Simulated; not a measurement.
## How little is enough? Convergence of the optics of C

Aim: the cheapest settings that give the static response of C within 1 % of the best run.

Calculated with an electronic-structure code; DFT, PBE, plane-wave PAW, default files, scalar-relativistic, independent-particle optical response without local fields.

## 1. The structure

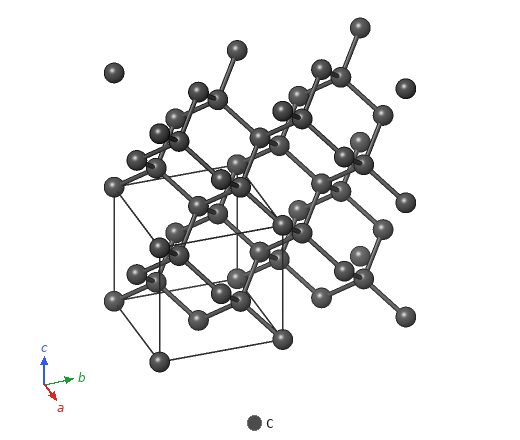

The starting structure, seen from a free direction (carbon dark grey). 1×2×2 cells are drawn. This picture shows the conventional cell, with its axes. Bonds to atoms that aren't drawn are left out. Some periodic images of atoms are drawn too.

## 2. Ground state and bands

First the ground state: is it a metal or has it a gap?

Contents of input.yaml:

```yaml
crystal:
  lattice:
    - [0.0, 1.78337, 1.78337]
    - [1.78337, 0.0, 1.78337]
    - [1.78337, 1.78337, 0.0]
  atoms:
    - { symbol: C, position: [0.75, 0.75, 0.75] }
    - { symbol: C, position: [0.5, 0.5, 0.5] }
kpoints:
  mp_grid: { grid: [11, 11, 11] }
  band_path:
    path:
      - [[0.0, 0.0, 0.0], [0.5, 0.0, 0.5], [0.5, 0.25, 0.75], [0.375, 0.375, 0.75], [0.0, 0.0, 0.0], [0.5, 0.5, 0.5], [0.625, 0.25, 0.625], [0.5, 0.25, 0.75], [0.5, 0.5, 0.5], [0.375, 0.375, 0.75]]
      - [[0.625, 0.25, 0.625], [0.5, 0.0, 0.5]]
    npoints: 5
scf:
  occupations: { method: fermi_dirac, width: 0.05 }
  n_extra_bands: 6
hamiltonian:
  xc: pbe
  pseudopotentials: { kind: paw }
output:
  forces: true
  stress: true
  populations: true
  write_bands: true
```

Started as:

```bash
$ dft run input.yaml --threads 4 --pin off --max-ram 8192MiB --backend cpu --events-out ev --progress --plain --runs-dir out
```

Log:

```text
[...]
Crystal: 2 atoms, lattice volume = 11.344 Å³
Basis set: ecut = 420 eV, 229 PW (Γ), exchange–correlation on 36×36×36 points (8 copies of the dense FFT grid, shifted against one another)
Bands: 10, of which v1, the nominal top of the filled ones, is band 4 counted from 1 (3 counted from 0)
[...]
Space group: Fd-3m (ITA 227), of the structure as read, at distance tolerance 2.2e-5 Å
k-points: 56 of 1331
[...]
preconditioner: auto → none  [insulator: Δε(μ)=4.144 eV  Ē_g=23.214 eV  σ=0.050 eV  W_gap=1.00  n_scr=0 (ndim 8)  ℏωp=31.2 eV  f_vac=0.000  D(μ)=0.00/eV (n_scr^D=0)  ε∞_Penn≈2.8]
[...]
SCF 1 converged in 6 iterations: F = -501.615476 eV  dr2 = 2.19e-11
[...]
SCF converged after 6 iterations
Free energy (F): -501.615476 eV
[...]
Fermi energy:    15.366689 eV
[...]
```

Wall time 0.37 s (4 threads of Arm Neoverse V1, shared host); peak memory 0.24 GiB.

There is a gap, 4.18 eV on the path, so no carriers' term is needed. The cell is left with a pressure of 1.8 GPa, as it stands unrelaxed at this level.

## 3. Spectrum

With the density converged, the vertical transitions are summed over the zone.

input.yaml, the sections that differ from step 2:

```yaml
kpoints:
  mp_grid: { grid: [11, 11, 11] }
scf:
  occupations: { method: fixed }
output:
  optics:
    e_range: [0, 15]
    de: 0.05
    sigma: 0.15
    nscf_kmesh: { grid: [16, 16, 16] }
    bands: { spectra_wanted_up_to: 15 }
# crystal, hamiltonian: as in step 2
```

Log:

```text
[...]
Crystal: 2 atoms, lattice volume = 11.344 Å³
Basis set: ecut = 420 eV, 229 PW (Γ)
Bands: 8, of which v1, the nominal top of the filled ones, is band 4 counted from 1 (3 counted from 0)
[...]
k-points: 56 of 1331
[...]
SCF 1 converged in 7 iterations: F = -501.615474 eV  dr2 = 3.01e-13
[...]
SCF converged after 7 iterations
Free energy (F): -501.615474 eV
[...]
Fermi energy:    13.316472 eV
[...]
(head of the table of spectra)
# eps_inf(xx yy zz) = 5.958652 5.958652 5.958652
# eps_inf_bands = all
# eps_inf_summed_bands(xx yy zz) = 5.904588 5.904588 5.904588
# eps_inf_completed(xx yy zz) = 5.958652 5.958652 5.958652
# k_sum = mesh_cells
# eps2_relative_error = 0.0007
# eps_inf_relative_error = 0.0051
# f_sum_n_eff(xx yy zz) = 6.625441 6.625441 6.625441 of n_electrons = 8.000000
# f_sum_n_eff_momentum_only(xx yy zz) = 7.424697 7.424697 7.424697
# n_bands = 11
# n_bands_set_by = photon_energy
# valid_up_to_ev = 23.338400
# evaluated_top_ev = 50.400000
# all_electron_strengths = true
# band_completion = completed
# lanczos_steps = 4
# wanted_up_to_ev = 15.000000
# change_inside_cells = 0.0001 (estimated)
```

It took 2.8 s on 4 threads; peak memory 0.42 GiB; 9.8 s of CPU time.

The Im ε, any direction has structure finer than the step of the table below, so its rows give means over 1 eV, whole bins alone (the curve runs from 0 to 15 eV). Peaks (eV: height): 11.2: 31.2.

Im ε, any direction against photon energy; means over each step:

```
photon energy (eV)  Im ε, any direction
                 4                    0
                 5              0.00736
                 6                 1.68
                 7                 3.10
                 8                 4.01
                 9                 5.26
                10                 7.75
                11                 20.6
                12                 12.4
                13                 7.31
                14                 5.64
```

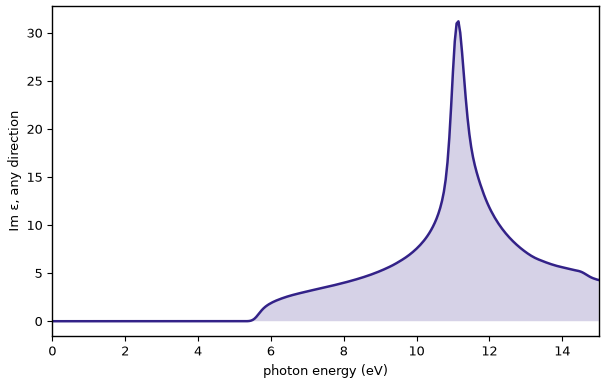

Im ε, any direction, plotted against photon energy.

## 4. K-mesh of the sum at mesh points

A plain sum over mesh points converges slowly, because sharp features of the joint density of states are sampled at few places.

input.yaml, as its differences from that of step 3:

```diff
@@ -20,3 +20,4 @@
     sigma: 0.15
-    nscf_kmesh: { grid: [16, 16, 16] }
+    nscf_kmesh: { grid: [7, 7, 7] }
+    kdotp_interpolation: "off"
     bands: { spectra_wanted_up_to: 15 }
```

The other runs of the series differ from it in this setting alone.

| k-mesh of the sum at mesh points | electronic dielectric constant ε∞, mean over x, y and z (by symmetry where fewer were run) | against the last (%) | curve against the last (%) | time | memory (GiB) |
| --- | --- | --- | --- | --- | --- |
| 7×7×7 | 6.089 | +2.19 | 70.5 | 0.74 s | 0.24 |
| 9×9×9 | 5.983 | +0.40 | 61.4 | 0.78 s | 0.24 |
| 11×11×11 | 5.963 | +0.07 | 49.7 | 0.87 s | 0.24 |
| 16×16×16 | 5.959 | +0.00 | 29.7 | 1.1 s | 0.26 |
| 21×21×21 | 5.959 | -0.00 | 24.8 | 1.7 s | 0.28 |
| 28×28×28 | 5.959 | +0.00 | 0.0 | 2.9 s | 0.34 |

The curve's departure is the area between Im ε of a run and of the last, over the area under the last, as far as both reach. Times are for 4 threads of Arm Neoverse V1, shared host.

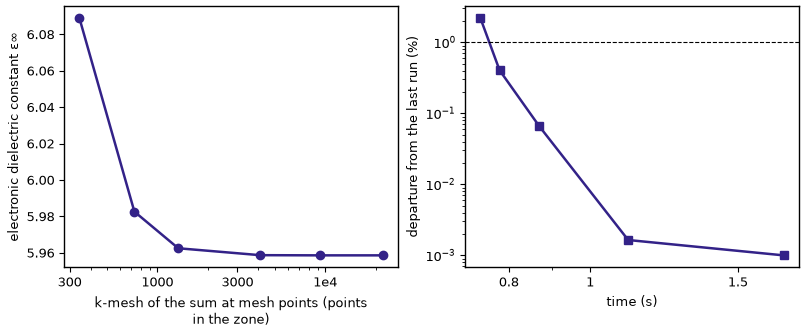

The result against the k-mesh of the sum at mesh points, and its departure from the last run against time; the dashed line marks 1 %.

The Im ε has structure finer than the step of the table below, so its rows give means over 1 eV, whole bins alone (the curve runs from 0 to 15 eV). Peaks (eV: height): 7×7×7 7.5: 12.1, 9.2: 13.7, 11.1: 52.7, 12.6: 8.02, 13.3: 13.2, 13.9: 10.3, 14.7: 18.3; 16×16×16 6.8: 5.18, 11.1: 28.2, 11.8: 28.7, 13.6: 9.34; 28×28×28 11.2: 32.1, 12.0: 16.9.

The runs together. The Im ε by photon energy; means over each step:

```
photon energy (eV)  7×7×7  16×16×16  28×28×28
                 4      0         0         0
                 5  0.320    0.0268   0.00751
                 6   1.34      1.52      1.66
                 7   4.12      3.15      3.15
                 8   4.11      4.01      3.92
                 9   6.56      5.16      5.38
                10   7.80      7.79      7.62
                11   26.3      18.6      21.2
                12   2.72      15.5      12.0
                13   5.60      5.01      7.40
                14   6.11      7.57      5.25
```

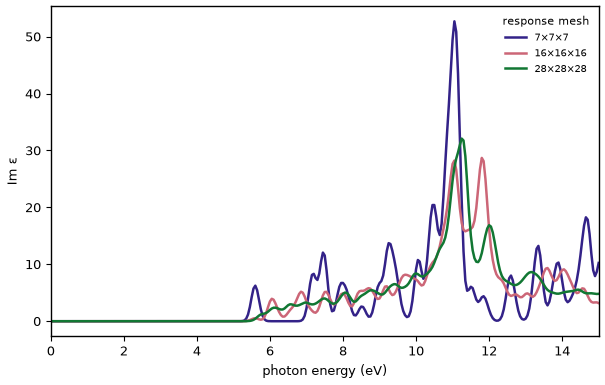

Im ε against photon energy.

From 9×9×9 on, the result stays within 1 % of the last run, at 27 % of its time. The curve still moves by 25 % between the last two runs.

## 5. K-mesh with k·p interpolation

Interpolation inside the mesh's cells should converge on much coarser meshes.

input.yaml, as its differences from that of step 4:

```diff
@@ -20,4 +20,3 @@
     sigma: 0.15
-    nscf_kmesh: { grid: [7, 7, 7] }
-    kdotp_interpolation: "off"
+    nscf_kmesh: { grid: [6, 6, 6] }
     bands: { spectra_wanted_up_to: 15 }
```

The other runs of the series differ from it in this setting alone.

| k-mesh with k·p interpolation | electronic dielectric constant ε∞, mean over x, y and z (by symmetry where fewer were run) | against the last (%) | main peak (eV) | curve against the last (%) | time | memory (GiB) |
| --- | --- | --- | --- | --- | --- | --- |
| 6×6×6 | 5.956 | -0.05 | 11.13 | 0.3 | 0.87 s | 0.34 |
| 8×8×8 | 5.956 | -0.04 | 11.13 | 0.1 | 1 s | 0.34 |
| 12×12×12 | 5.959 | -0.00 | 11.13 | 0.0 | 1.6 s | 0.37 |
| 16×16×16 | 5.959 | -0.00 | 11.13 | 0.0 | 2.8 s | 0.42 |
| 22×22×22 | 5.959 | +0.00 | 11.13 | 0.0 | 3.8 s | 0.51 |

Times are for 4 threads of Arm Neoverse V1, shared host.

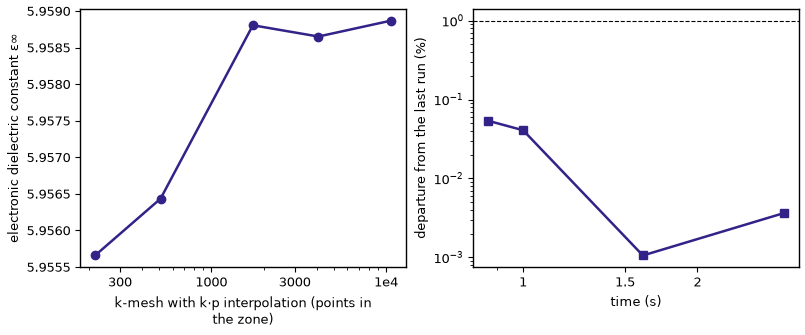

The result against the k-mesh with k·p interpolation, and its departure from the last run against time; the dashed line marks 1 %.

The Im ε has structure finer than the step of the table below, so its rows give means over 1 eV, whole bins alone (the curve runs from 0 to 15 eV). Peaks (eV: height): 6×6×6 11.2: 31.2; 12×12×12 11.2: 31.2; 22×22×22 11.2: 31.2.

The runs together. The Im ε by photon energy; means over each step:

```
photon energy (eV)    6×6×6  12×12×12  22×22×22
                 4        0         0         0
                 5  0.00732   0.00730   0.00738
                 6     1.68      1.68      1.68
                 7     3.09      3.10      3.10
                 8     4.01      4.01      4.01
                 9     5.26      5.26      5.26
                10     7.75      7.75      7.75
                11     20.5      20.6      20.6
                12     12.4      12.4      12.4
                13     7.32      7.31      7.31
                14     5.64      5.64      5.64
```

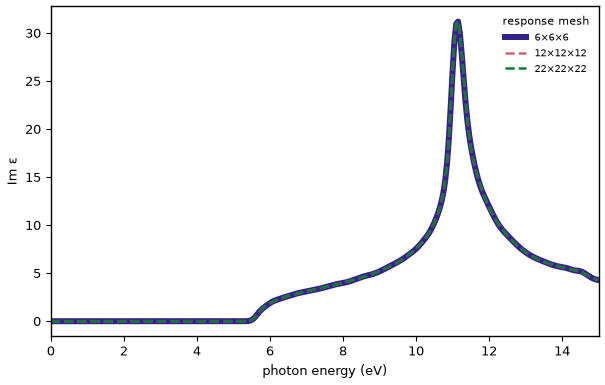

Im ε, plotted against photon energy.

Even the cheapest run, 6×6×6, lies within 1 % of the last. The whole curve is within 5 % from 6×6×6 on.

## 6. Number of bands

Each empty band adds transitions at higher energy and a little to the static response.

input.yaml, as its differences from that of step 5:

```diff
@@ -20,3 +20,3 @@
     sigma: 0.15
-    nscf_kmesh: { grid: [6, 6, 6] }
-    bands: { spectra_wanted_up_to: 15 }
+    nscf_kmesh: { grid: [16, 16, 16] }
+    bands: { spectra_wanted_up_to: 6 }
```

The other runs of the series differ from it in this setting alone.

```
number of bands  ε∞ from the summed bands alone  against the last (%)  main peak (eV)   time  memory (GiB)
        8 bands                            5.73                 -3.70           11.13  2.5 s          0.38
        9 bands                           5.794                 -2.63           11.13  2.6 s          0.39
       11 bands                           5.905                 -0.77           11.13  2.8 s          0.42
       15 bands                           5.938                 -0.20           11.13  3.3 s          0.45
       22 bands                            5.95                 +0.00           11.13  4.3 s          0.53
```

Times are for 4 threads of Arm Neoverse V1, shared host.

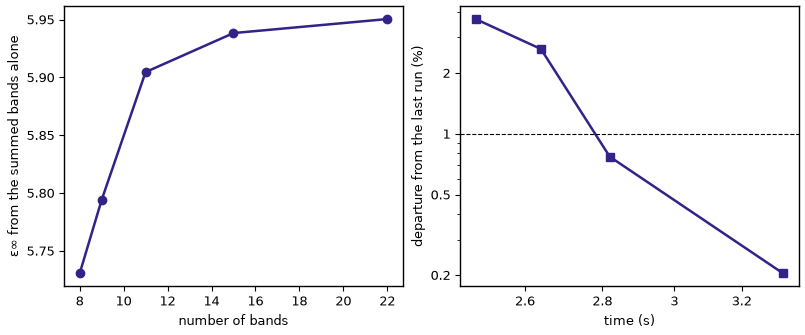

The result against the number of bands, and its departure from the last run against time; the dashed line marks 1 %.

The Im ε, 8 bands = 11 bands = 22 bands has structure finer than the step of the table below, so its rows give means over 0.5 eV, whole bins alone (the curve runs from 0 to 12.2 eV). Peaks (eV: height): 11.15: 31.2.

The runs together. Table of Im ε, 8 bands = 11 bands = 22 bands by photon energy; means over each step:

| photon energy (eV) | Im ε, 8 bands = 11 bands = 22 bands |
| --- | --- |
| 5.0 | 0 |
| 5.5 | 0.309 |
| 6.0 | 1.83 |
| 6.5 | 2.61 |
| 7.0 | 3.10 |
| 7.5 | 3.54 |
| 8.0 | 4.00 |
| 8.5 | 4.54 |
| 9.0 | 5.23 |
| 9.5 | 6.17 |
| 10.0 | 7.60 |
| 10.5 | 10.5 |
| 11.0 | 24.1 |
| 11.5 | 19.2 |

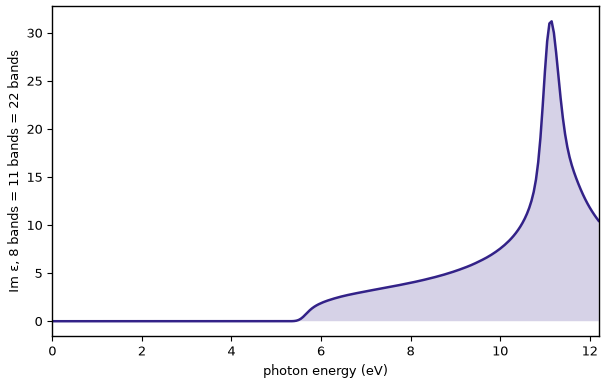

Im ε, 8 bands = 11 bands = 22 bands against photon energy.

From 11 bands on, the result stays within 1 % of the last run, at 65 % of its time. With the program's estimate for the higher bands added, the runs give 5.957 to 5.961, so the estimate removes most of this error.

## 7. Basis size

The basis has to describe filled and empty states alike.

input.yaml, as its differences from that of step 6:

```diff
@@ -15,2 +15,4 @@
   pseudopotentials: { kind: paw }
+basis:
+  ecutwfc: 230.0
 output:
@@ -21,2 +23,2 @@
     nscf_kmesh: { grid: [16, 16, 16] }
-    bands: { spectra_wanted_up_to: 6 }
+    bands: { spectra_wanted_up_to: 15 }
```

The other runs of the series differ from it in this setting alone.

```csv
basis size,"electronic dielectric constant ε∞, mean over x, y and z (by symmetry where fewer were run)",against the last (%),main peak (eV),curve against the last (%),time,memory (GiB)
230 eV,5.969,+0.18,11.04,6.3,2.4 s,0.41
290 eV,5.947,-0.20,11.15,2.4,2.5 s,0.42
360 eV,5.961,+0.03,11.13,0.2,2.8 s,0.42
420 eV,5.959,-0.01,11.13,0.1,2.8 s,0.42
520 eV,5.958,-0.01,11.13,0.0,3 s,0.42
670 eV,5.959,+0.00,11.13,0.0,3.5 s,0.43
```

Times are for 4 threads of Arm Neoverse V1, shared host.

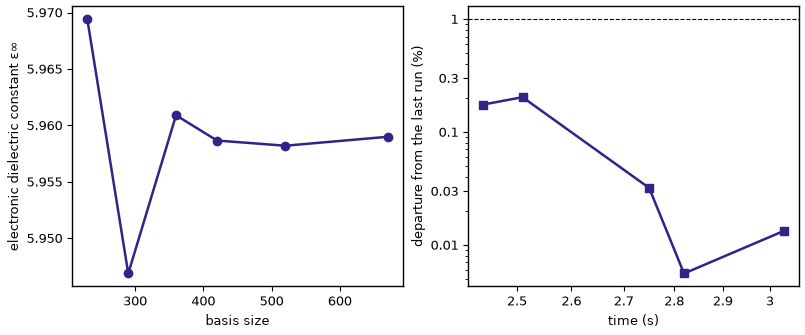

The result against the basis size, and its departure from the last run against time; the dashed line marks 1 %.

Even the cheapest run, 230 eV, lies within 1 % of the last. The whole curve is within 5 % from 290 eV on.

## 8. K-mesh of the static perturbation run

This series holds local fields and the functional's kernel, unlike the sums above. Perturbation theory needs no empty bands, but the field response converges with the mesh more slowly than the energy.

input.yaml, the sections that differ from step 7:

```yaml
kpoints:
  mp_grid: { grid: [6, 6, 6] }
dielectric:
  field_mesh: kpoints
# crystal, scf, hamiltonian: as in step 7
# basis: removed
# output: removed
```

The other runs of the series differ from it in this setting alone.

| k-mesh of the static perturbation run | electronic dielectric constant ε∞, mean over x, y and z (by symmetry where fewer were run) | against the last (%) | time | memory (GiB) |
| --- | --- | --- | --- | --- |
| 6×6×6 | 5.717 | -2.15 | 0.58 s | 0.25 |
| 8×8×8 | 5.81 | -0.56 | 0.92 s | 0.26 |
| 11×11×11 | 5.839 | -0.07 | 1.8 s | 0.28 |
| 14×14×14 | 5.843 | +0.00 | 3.4 s | 0.3 |

Times are for 4 threads of Arm Neoverse V1, shared host.

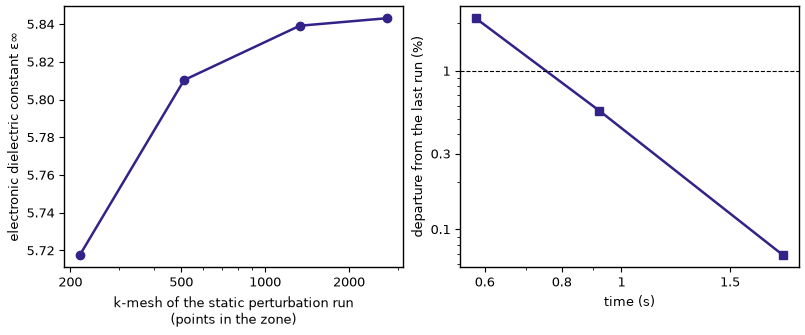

The result against the k-mesh of the static perturbation run, and its departure from the last run against time; the dashed line marks 1 %.

From 8×8×8 on, the result stays within 1 % of the last run, at 27 % of its time.

## 9. Outcome

```
k-mesh of the sum at mesh points      : 9×9×9 (5.983, 0.78 s)
k-mesh with k·p interpolation         : 6×6×6 (5.956, 0.87 s)
number of bands                       : 11 bands (5.905, 2.8 s)
basis size                            : 230 eV (5.969, 2.4 s)
k-mesh of the static perturbation run : 8×8×8 (5.810, 0.92 s)
```

What this shows: Settings that hold the static response within 1 %: number of bands (summed bands alone): 11 bands; k-mesh of the sum at mesh points: 9×9×9; k-mesh of the static perturbation run: 8×8×8; basis size: 230 eV; k-mesh with k·p interpolation: 6×6×6. The static response is most sensitive to the number of bands (summed bands alone), where the cheapest run is off by 3.7 %. For the whole curve within 5 %: k-mesh with k·p interpolation: 6×6×6; basis size: 290 eV. Converging each setting alone doesn't prove that they hold together. Convergence concerns the numerics only. In the base spectrum excitons and phonon-assisted transitions are missing, and so are local fields; PBE gaps are as a rule too small, which pulls the onset down and ε∞ up. In the base run ε includes the program's bounded estimate of what the bands above those summed add.

[Logs are printed without paths, hosts, clocks, repeated set-up lines and the standing remarks that a program may print on its own settings, such as how far it seeks lower states.]

[Hosts, paths, dates, database ids (printed as entryN), source tags and the programs' standing remarks are cut or masked in the printed files.]
